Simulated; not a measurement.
Field-gradient calculation, with input and output: AgCl

The run: field-gradient calculation of AgCl (2 atoms in the cell). Method and program: DFT, LDA, PAW with the program's default frozen-core files, scalar-relativistic, no spin polarisation.

The structure derives from an entry of the Crystallography Open Database. It belongs to a series of runs on one base structure; here: equal xx and yy strain of +1 %, PAW files. Figures and captions count atoms from 1; the log counts them from 0 in places.

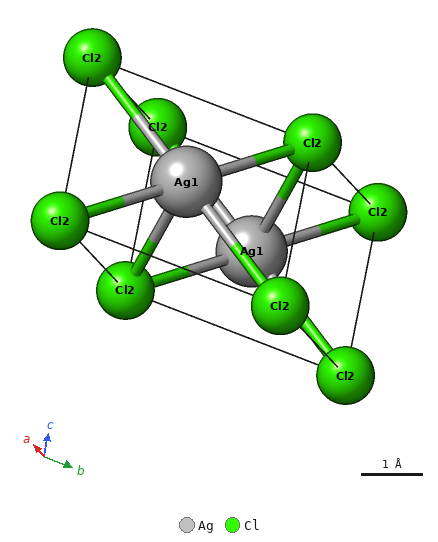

*The input geometry (ball-and-stick view of the reduced cell, seen at an oblique angle; atoms are numbered from 1 in the order of the input).*

### The input
```yaml
crystal:
  lattice:
    - [0.0, 2.8008815, 2.77315]
    - [2.8008815, 0.0, 2.77315]
    - [2.8008815, 2.8008815, 0.0]
  atoms:
    - { symbol: Ag, position: [0.5, 0.5, 0.5] }
    - { symbol: Cl, position: [0.0, 0.0, 0.0] }
kpoints:
  mp_grid: { grid: [8, 8, 8] }
scf:
  occupations: { method: fermi_dirac, width: 0.02 }
hamiltonian:
  xc: lda
  pseudopotentials: { kind: paw }
output:
  forces: true
  stress: true
  eigenvalues: true
  efg: { contact_densities: true }
  write_density: true
  write_potential: true
  elf: true
  volumetric_format: npy
```

Hardware: 1 thread of Intel Xeon (Sapphire Rapids), 64 GiB of memory available, shared host.

Command:
```bash
dft run input.yaml --threads 1 --pin off --max-ram 3072MiB --backend cpu --events-out ev --progress --plain --runs-dir out
```

### Log
```
Ag: output.efg is read without spin–orbit coupling, which moves field gradients at and beside such atoms by some per cent and up to a factor of two; PAW files take it under magnetization.noncollinear and magnetization.spin_orbit
Engine: dft, x86_64-unknown-linux-gnu
Pseudopotentials: kind: paw
Pseudopotential: Ag, paw, valence charge 19, recommended cutoff 420 eV (normal), Ag.paw
Pseudopotential: Cl, paw, valence charge 7, recommended cutoff 420 eV (normal), Cl.paw
Functional definition: SPW92
  exchange = slater_x
  correlation = pw_c
Crystal: 2 atoms, lattice volume = 43.510 Å³
Basis set: ecut = 420 eV, 869 PW (Γ)
Bands: 17, of which v1, the nominal top of the filled ones, is band 13 counted from 1 (12 counted from 0)
Symmetry: 16 space group operations
Space group: I4/mmm (ITA 139), of the structure as read, at distance tolerance 3.5e-5 Å
k-points: 59 of 512
Non-local potential: Ag, projectors of the file, l = 0: 3, l = 1: 2, l = 2: 2, l = 3: 1
Non-local potential: Cl, projectors of the file, l = 0: 2, l = 1: 2, l = 2: 2
PAW form: soft (Blöchl's): semilocal exchange-correlation on the pseudo side does not see the compensation charge
PAW frozen core: Ag, regenerated for the run's functional, and the local potential with it (the file was generated under x = pbe(κ = 0.804, μ = 0.2195149727645171), c = pbe(β = 0.06672455060314922))
PAW frozen core: Cl, regenerated for the run's functional, and the local potential with it (the file was generated under x = pbe(κ = 0.804, μ = 0.2195149727645171), c = pbe(β = 0.06672455060314922))
PAW one-centre angular grid: Ag, 590 points (default); XC on 64 Gauss nodes
PAW one-centre angular grid: Cl, 110 points (default); XC on 64 Gauss nodes
Initial density: superposition of atomic densities (neutral atoms: chi_scale 0, normalization atom), corrected by the library's trained network
Initial wavefunctions: pseudopotential atomic-orbital guess
Functional: x = slater, c = lda
SCF iter   1: F=—  HF=-8502.829827 eV  |F-HF|=—  |Δ(HF+E_count)|=         —  Δρ=1.13e-2  dr2=5.23e-2  ethr=1.77e-3  ⟨swp⟩=5.3  Hψ=4824  notcnv=0
preconditioner: auto → none  [insulator: Δε(μ)=0.442 eV  Ē_g=10.545 eV  σ=0.020 eV  W_gap=1.00  n_scr=14 (ndim 8)  ℏωp=23.9 eV  f_vac=0.034  D(μ)=0.00/eV (n_scr^D=0)  ε∞_Penn≈6.1]
SCF iter   2: F=—  HF=-8502.814589 eV  |F-HF|=—  |Δ(HF+E_count)|=   1.52e-2  Δρ=4.52e-3  dr2=4.25e-3  ethr=2.01e-4  ⟨swp⟩=2.2  Hψ=2173  notcnv=0
SCF iter   3: F=—  HF=-8502.813238 eV  |F-HF|=—  |Δ(HF+E_count)|=   1.35e-3  Δρ=1.88e-3  dr2=7.75e-4  ethr=1.64e-5  ⟨swp⟩=2.1  Hψ=1928  notcnv=0
SCF iter   4: F=—  HF=-8502.813037 eV  |F-HF|=—  |Δ(HF+E_count)|=   2.02e-4  Δρ=7.31e-4  dr2=1.90e-4  ethr=2.98e-6  ⟨swp⟩=2.0  Hψ=1424  notcnv=0
SCF iter   5: F=—  HF=-8502.812976 eV  |F-HF|=—  |Δ(HF+E_count)|=   6.04e-5  Δρ=8.27e-5  dr2=2.29e-6  ethr=7.32e-7  ⟨swp⟩=2.5  Hψ=1361  notcnv=0
SCF iter   6: F=—  HF=-8502.812975 eV  |F-HF|=—  |Δ(HF+E_count)|=   1.23e-6  Δρ=7.93e-6  dr2=1.51e-8  ethr=3.85e-10  ⟨swp⟩=6.3  Hψ=6553  notcnv=0
SCF iter   7: F=-8502.812975 eV  HF=-8502.812975 eV  |F-HF|=2.00e-11  |Δ(HF+E_count)|=   2.14e-9  Δρ=4.72e-7  dr2=5.77e-11  ethr=5.81e-11  ⟨swp⟩=4.5  Hψ=5149  notcnv=0
SCF 1 converged in 7 iterations: F = -8502.812975 eV  dr2 = 5.77e-11
  greatest PAW one-centre occupation: 1.002 electrons in one spin orbital (limit 2), on the Ag atom at site 0 (counted from 0), in its partial waves of l = 0
```

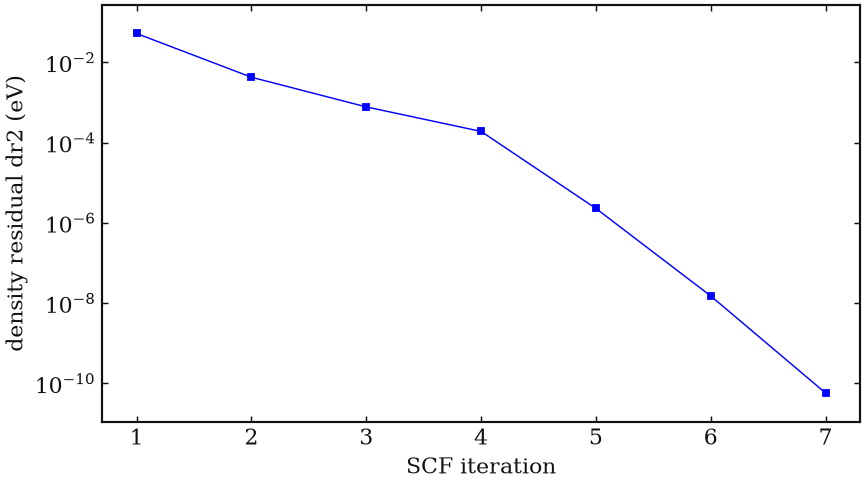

*Convergence of the self-consistent field: density residual dr2 against the SCF iteration.*

The residual falls at every step.

```
SCF converged after 7 iterations
Free energy (F): -8502.812975 eV
Harris-Foulkes:  -8502.812975 eV  (|F-HF|=2.00e-11)
Internal energy: -8502.812975 eV  (E = F + TS)
E sigma→0 (E₀):  -8502.812975 eV
Fermi energy:    7.799176 eV
--- Per-component energies (eV) ---
  E_band       = -373.511637
  E_kinetic    = 687.581187
  E_local      = -3244.418835  (includes V_loc(G=0)·N_el)
  E_nonlocal   = 120.798864
  E_hartree    = 1415.619911
  E_xc         = -286.603719
  E_vxc        = -352.152317  (∫ρ·V_xc dr)
  E_paw        = -4398.888513  (= ΣΔE_a)
  E_vpaw       = -416.560602  (= ΣTr[D̂ρ^β])
  E_aug_tail   = 0.000361  (compensation charges beyond the density's cutoff)
  E_ewald      = -2797.817530
  E_core_change = 0.915299  (= ΣΔE_core)
  E_smearing   = -0.000000  (= −TS)
  E_closure    = 0.000000  (closes the sum)
  Σ components = -8502.812975   (vs F -8502.812975, Δ=0.00e0)
--- Forces (eV/Å), atoms counted from 1 ---
  atom   1  Ag     0.00000000     0.00000000     0.00000000
  atom   2  Cl    -0.00000000     0.00000000    -0.00000000
  max |Σ_I F_I| component: 1.00e-28 eV/Å
--- Stress (GPa, compression-positive) ---
       -6.278419       0.000000       0.000000
        0.000000      -6.278419       0.000000
        0.000000       0.000000      -6.278517
  P = ⅓ Tr σ = -6.2785 GPa (-62.785 kbar)
--- PAW observables at the nuclei: V_zz in 10²¹ V/m², potentials from the cell's mean, atoms counted from 1 ---
  atom   1  Ag V_zz =    -0.431568   η = 0.0000   by run symmetry: allowed
            electrostatic potential = -7475.047517 V   contact ρ = 944480.960469 e/Å³
  atom   2  Cl V_zz =    +0.528934   η = 0.0000   by run symmetry: allowed
            electrostatic potential = -1777.319717 V   contact ρ = 23908.588603 e/Å³
--- Band table (eV; the first three rows and the last of 59) ---
  k-point 0: bands = ["-82.0884", "-45.6820", "-45.6812", "-45.6812", "-7.4886", "5.0142", "5.0142", "5.0387", "5.0565", "5.0604", "5.2095", "5.2454", "5.2454", "8.0766", "18.0243", "18.0243", "18.0516"]
  k-point 1: bands = ["-82.0884", "-45.6822", "-45.6814", "-45.6813", "-7.4291", "4.3608", "4.4187", "4.4364", "5.0701", "5.0815", "5.3172", "5.9312", "5.9338", "8.8145", "16.6734", "17.6439", "17.7212"]
  k-point 2: bands = ["-82.0883", "-45.6830", "-45.6818", "-45.6814", "-7.2794", "3.3359", "3.8516", "3.8790", "5.1970", "5.2023", "5.4534", "6.6618", "6.6873", "10.1344", "15.0044", "16.3123", "16.4262"]
  k-point 58: bands = ["-82.0883", "-45.6845", "-45.6823", "-45.6823", "-7.0283", "3.2129", "4.4862", "4.4862", "4.7063", "5.2541", "5.5008", "5.5008", "5.5675", "9.5666", "15.2248", "15.8376", "18.5329"]
```

### File rho_z.tsv
```
# z_ang	rho[e/angstrom^3]
# format = dft-planar-average/11
# lattice	0.000000000	2.800881500	2.773150000
# lattice	2.800881500	0.000000000	2.773150000
# lattice	2.800881500	2.800881500	0.000000000
# sites	2
# site	47	2.800881500	2.800881500	2.773150000
# site	17	0.000000000	0.000000000	0.000000000
0.000000	3.659200e-1
0.146705	3.679015e-1
0.293411	3.691033e-1
0.440116	3.600386e-1
0.586821	3.369548e-1
0.733527	3.080900e-1
0.880232	2.930648e-1
1.026937	3.190906e-1
1.173643	4.109144e-1
1.320348	5.778869e-1
1.467054	8.062341e-1
1.613759	1.057373e0
1.760464	1.275086e0
1.907170	1.402344e0
2.053875	1.402344e0
2.200580	1.275086e0
2.347286	1.057373e0
2.493991	8.062341e-1
2.640696	5.778869e-1
2.787402	4.109144e-1
2.934107	3.190906e-1
3.080812	2.930648e-1
3.227518	3.080900e-1
3.374223	3.369548e-1
3.520929	3.600386e-1
3.667634	3.691033e-1
3.814339	3.679015e-1
```

### File v_z.tsv
```
# z_ang	v_es[eV]	v_tot[eV]
# format = dft-planar-average/11
# xc	lda
# density_cutoff_ev	1680
# datasets	Ag=:simpson_from_first_knot:soft:shift=-2132924	Cl=:simpson_from_first_knot:soft:shift=-1080662
# lattice	0.000000000	2.800881500	2.773150000
# lattice	2.800881500	0.000000000	2.773150000
# lattice	2.800881500	2.800881500	0.000000000
# sites	2
# site	47	2.800881500	2.800881500	2.773150000
# site	17	0.000000000	0.000000000	0.000000000
0.000000	4.062295e0	-6.388827e0
0.146705	4.238029e0	-6.170884e0
0.293411	4.745006e0	-5.549757e0
0.440116	5.526358e0	-4.615966e0
0.586821	6.487470e0	-3.507543e0
0.733527	7.391526e0	-2.501266e0
0.880232	7.896461e0	-1.968472e0
1.026937	7.820929e0	-2.104526e0
1.173643	7.243983e0	-2.824338e0
1.320348	6.439613e0	-3.829955e0
1.467054	5.600550e0	-4.895702e0
1.613759	4.847996e0	-5.864799e0
1.760464	4.286921e0	-6.596851e0
1.907170	3.987437e0	-6.991068e0
2.053875	3.987437e0	-6.991068e0
2.200580	4.286921e0	-6.596851e0
2.347286	4.847996e0	-5.864799e0
2.493991	5.600550e0	-4.895702e0
2.640696	6.439613e0	-3.829955e0
2.787402	7.243983e0	-2.824338e0
2.934107	7.820929e0	-2.104526e0
3.080812	7.896461e0	-1.968472e0
3.227518	7.391526e0	-2.501266e0
3.374223	6.487470e0	-3.507543e0
3.520929	5.526358e0	-4.615966e0
3.667634	4.745006e0	-5.549757e0
3.814339	4.238029e0	-6.170884e0
```

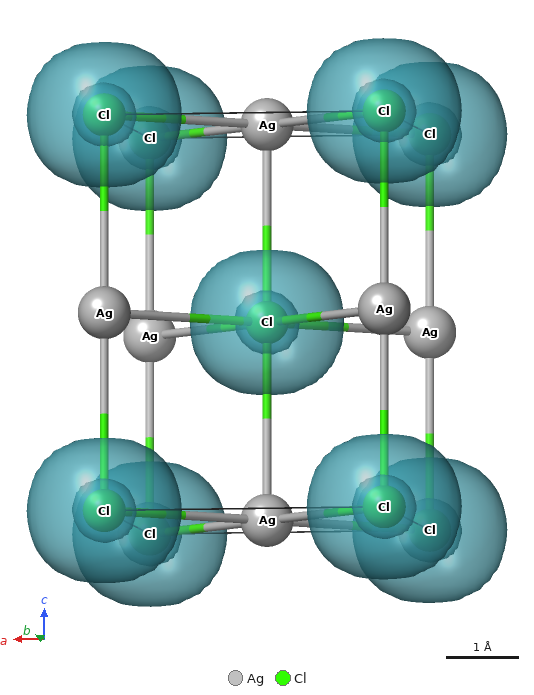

*Isosurface of the ELF at 0.75 (cyan), seen at an oblique angle. Only the valence region is drawn (cores and ρ < 0.01 e/Å³ removed). Sticks mark near contacts. The outline is the cell set on symmetry axes.*

Along the contacts the grid gives the following. Ag–Cl (2.77 Å): the ELF peaks at about 0.85 in the valence shell of Cl, 0.7 Å from its nucleus, and drops to about 0.10 between the two atoms, which marks a largely ionic contact. In a PAW calculation such maps are meaningful between the atoms, not at the nuclei.

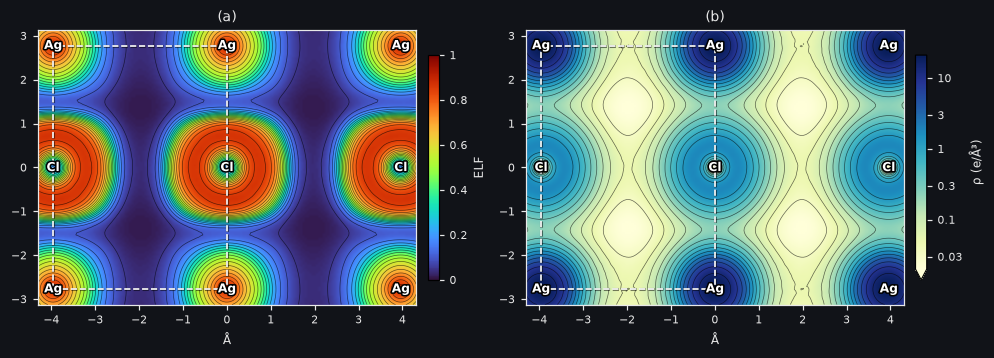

*(a) ELF; (b) valence pseudo-density on the (100) plane of the conventional cell.*

Atoms in the plane: Ag and Cl. Ag–Cl (2.77 Å): ρ at the midpoint is about 0.23 e/Å³; the ELF peaks at about 0.85 in the valence shell of Cl, 0.7 Å from its nucleus, and drops to about 0.10 between the two atoms, which marks ionic bonding with no shared pair. Away from the nuclei the density in this plane falls to 0.02 e/Å³ at its lowest. The strong features right at Ag lie inside the PAW spheres (semicore, d or f shells) and say nothing about bonding.

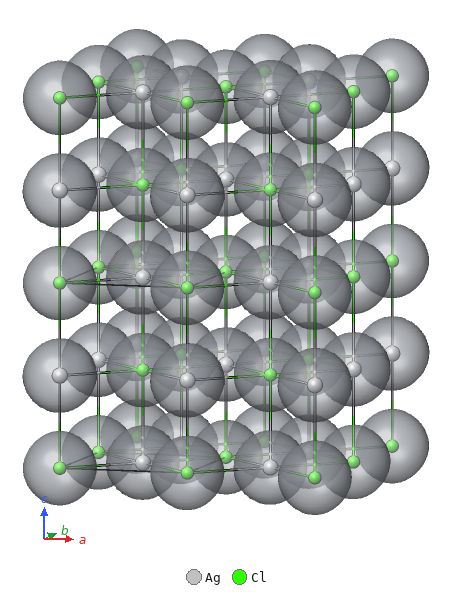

*Isosurface of the valence pseudo-density at 0.4 e/Å³ (grey), seen slightly off an axis. Sticks mark near contacts. The outline is the cell set on symmetry axes.*

At this value the density breaks into separate islands; it holds about 85 % of the electrons treated as valence (semicore included). It is pinched off along the Ag–Cl (2.77 Å) contacts. On the grid the lowest density along these lines, outside the cores, is 0.23 e/Å³ (Ag–Cl, 2.77 Å).

### Summary

```csv
quantity,value
outcome,converged
space group (tolerance 0.01 Å),I4/mmm (139)
electrons treated,26
free energy,−8502.8130 eV
Fermi energy,7.799 eV
pressure,−6.28 GPa
field gradient V_zz (10²¹ V/m²),"Ag −0.43, Cl 0.53"
largest force (length of the vector),under 0.001 eV/Å
wall time,3.2 s
peak memory,0.41 GiB
```

### Remarks

Warnings of the run: the field gradients leave out spin–orbit coupling. The cell is under a tension of 6.3 GPa at this level, so it is not at its equilibrium volume.
